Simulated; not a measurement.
# Al: 6 runs along one coordinate

System: Al (4 atoms in the cell).
Method: DFT PBE+D3(BJ), scalar-relativistic, plane waves, PAW, no spin polarisation.

The 6 runs differ only in the geometry, by a strain of the cell at fixed fractional positions. Against run 3, the strain is εxx = 0.1 η, εyy = 0.1 η and εzz = η. The structure derives from a Materials Project entry.

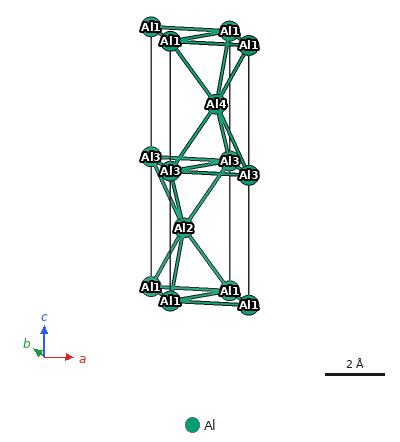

Figure 1. The structure of run 3 (ball-and-stick view of the cell of the calculation, seen slightly off an axis; atoms are numbered from 1 in the order of the input).

**Input of run 3**
```yaml
crystal:
  lattice:
    - [2.781, 0.0, 0.0]
    - [-1.3905, 2.4084166479, 0.0]
    - [0.0, 0.0, 8.9756]
  atoms:
    - { symbol: Al, position: [0.0, 0.0, 0.0] }
    - { symbol: Al, position: [0.3333333333, 0.6666666667, 0.25] }
    - { symbol: Al, position: [0.0, 0.0, 0.5] }
    - { symbol: Al, position: [0.6666666667, 0.3333333333, 0.75] }
basis:
  ecutwfc: 420
kpoints:
  mp_grid: { grid: [18, 18, 4] }
hamiltonian:
  xc: pbe
  dispersion: d3bj
scf:
  occupations: { method: gaussian, width: 0.15 }
output:
  forces: true
  stress: true
  eigenvalues: true
```

Command:
```bash
dft run input.yaml --threads 2 --pin off --max-ram 4096MiB --backend cpu --events-out ev --progress --plain --runs-dir out
```

Lattice vectors (Å) and fractional positions of run 3:
```
   2.781000    0.000000    0.000000
  -1.390500    2.408417    0.000000
   0.000000    0.000000    8.975600
Al  0.000000  0.000000  0.000000
Al  0.333333  0.666667  0.250000
Al  0.000000  0.000000  0.500000
Al  0.666667  0.333333  0.750000
```

Run 4 differs from it as follows:
```diff
-    - [2.781, 0.0, 0.0]
-    - [-1.3905, 2.4084166479, 0.0]
-    - [0.0, 0.0, 8.9756]
+    - [2.7979, 0.0, 0.0]
+    - [-1.39895, 2.4230524772, 0.0]
+    - [0.0, 0.0, 9.508]
```

**Results, with one run withheld**

| run | strain parameter η (%) | free energy per atom, from the lowest run given (meV) | pressure (GPa) |
| --- | --- | --- | --- |
| 1 | −11.8611 | 284.10 | 30.10 |
| 2 | −5.9305 | 81.01 | 14.98 |
| 3 | 0.0000 | 0.00 | 5.15 |
| 4 | 5.9316 | ? | ? |
| 5 | 11.8620 | 27.23 | −5.14 |
| 6 | 17.7927 | 89.83 | −7.60 |

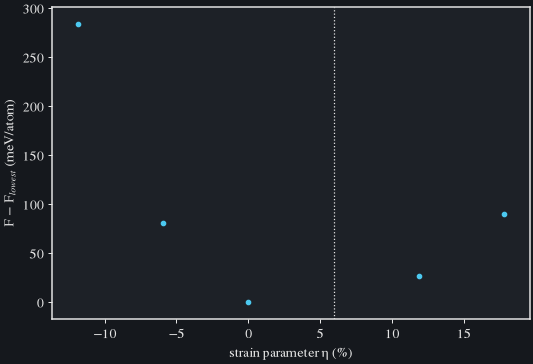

Figure 2. Free energy per atom of the runs given; the dotted line marks run 4.

Fit the runs given and predict run 4.

A cubic polynomial in the coordinate, fitted to the 5 runs given, misses them by at most 3.60 meV per atom. With x = η − 2.3726, it reads F = −14.84 − 2.318 x + 0.96182 x² − 0.024275 x³ (meV per atom). At run 4 it gives −12.00 meV per atom, and the run itself gives −9.72. The fit has its minimum at η = 3.6383 %. So low a polynomial doesn't follow these energies more closely.

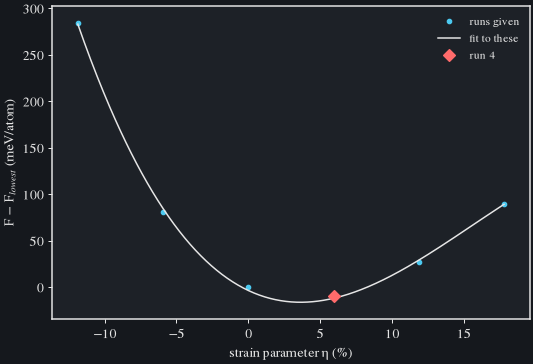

Figure 3. The fit and the withheld run.

**Output, shortened to warnings, some set-up lines, iterations and results (run 4)**
```
Basis set: ecut = 420 eV, 1291 PW (Γ), exchange–correlation on 40×40×128 points (8 copies of the dense FFT grid, shifted against one another)
Symmetry: 24 space group operations
k-points: 111 of 1296
Initial density: superposition of atomic densities (neutral atoms: chi_scale 0, normalization atom), corrected by the library's trained network
[...]
SCF iter   1: F=—  HF=-2151.326179 eV  |F-HF|=—  |Δ(HF+E_count)|=         —  Δρ=1.23e-3  dr2=1.01e-3  ethr=1.77e-3  ⟨swp⟩=6.8  Hψ=9240  notcnv=0
SCF iter   2: F=—  HF=-2151.326244 eV  |F-HF|=—  |Δ(HF+E_count)|=   6.43e-5  Δρ=7.17e-4  dr2=3.62e-4  ethr=8.41e-6  ⟨swp⟩=1.5  Hψ=2128  notcnv=0
SCF iter   3: F=—  HF=-2151.326206 eV  |F-HF|=—  |Δ(HF+E_count)|=   3.72e-5  Δρ=1.13e-4  dr2=1.26e-5  ethr=3.02e-6  ⟨swp⟩=2.0  Hψ=1588  notcnv=0
SCF iter   4: F=—  HF=-2151.326212 eV  |F-HF|=—  |Δ(HF+E_count)|=   5.95e-6  Δρ=5.42e-5  dr2=1.90e-6  ethr=1.05e-7  ⟨swp⟩=2.1  Hψ=1593  notcnv=0
SCF iter   5: F=—  HF=-2151.326212 eV  |F-HF|=—  |Δ(HF+E_count)|=   1.19e-7  Δρ=2.29e-5  dr2=3.96e-7  ethr=1.58e-8  ⟨swp⟩=1.3  Hψ=1261  notcnv=0
SCF iter   6: F=-2151.326212 eV  HF=-2151.326212 eV  |F-HF|=1.90e-9  |Δ(HF+E_count)|=   9.45e-9  Δρ=3.13e-6  dr2=6.84e-9  ethr=8.33e-10  ⟨swp⟩=5.1  Hψ=4441  notcnv=0
SCF 1 converged in 6 iterations: F = -2151.326212 eV  dr2 = 6.84e-9
SCF converged after 6 iterations
Free energy (F): -2151.326212 eV
Harris-Foulkes:  -2151.326212 eV  (|F-HF|=1.90e-9)
Internal energy: -2151.305275 eV  (E = F + TS)
E sigma→0 (E₀):  -2151.315744 eV
Entropy (-TS):   -0.020937 eV (-5.234 meV/atom)
Fermi energy:    8.171252 eV
--- Per-component energies (eV) ---
  E_band       = 44.472151
  E_kinetic    = 92.511956
  E_local      = 40.913864  (includes V_loc(G=0)·N_el)
  E_nonlocal   = 41.616496
  E_hartree    = 0.439023
  E_xc         = -159.567911
  E_vxc        = -116.651329  (∫ρ·V_xc dr)
  E_paw        = -1869.526099  (= ΣΔE_a)
  E_vpaw       = -14.796917  (= ΣTr[D̂ρ^β])
  E_aug_tail   = -0.000009  (compensation charges beyond the density's cutoff)
  E_ewald      = -296.313394
  E_disp       = -1.379202  (pairwise vdW)
  E_smearing   = -0.020937  (= −TS)
  E_closure    = -0.000000  (closes the sum)
  Σ components = -2151.326212   (vs F -2151.326212, Δ=0.00e0)
--- Forces (eV/Å), atoms counted from 1 ---
  atom   1  Al     0.00000000    -0.00000000     0.00000000
  atom   2  Al     0.00000000     0.00000000     0.00000000
  atom   3  Al     0.00000000    -0.00000000    -0.00000000
  atom   4  Al    -0.00000000    -0.00000000     0.00000000
  max |Σ_I F_I| component: 9.25e-18 eV/Å
--- Stress (GPa, compression-positive) ---
       -0.276739       0.000000       0.000000
       -0.000000      -0.276739       0.000000
        0.000000       0.000000      -2.908535
  P = ⅓ Tr σ = -1.1540 GPa (-11.540 kbar)
```

Time and hardware: 6 timed runs behind this (PBE+D3(BJ) single point; inputs of 4 atoms) needed 1.1 to 1.7 s of wall time each (median 1.5 s), on 2 threads of Intel Xeon 6975P-C (Granite Rapids). The hosts were shared, and the program was a development build.
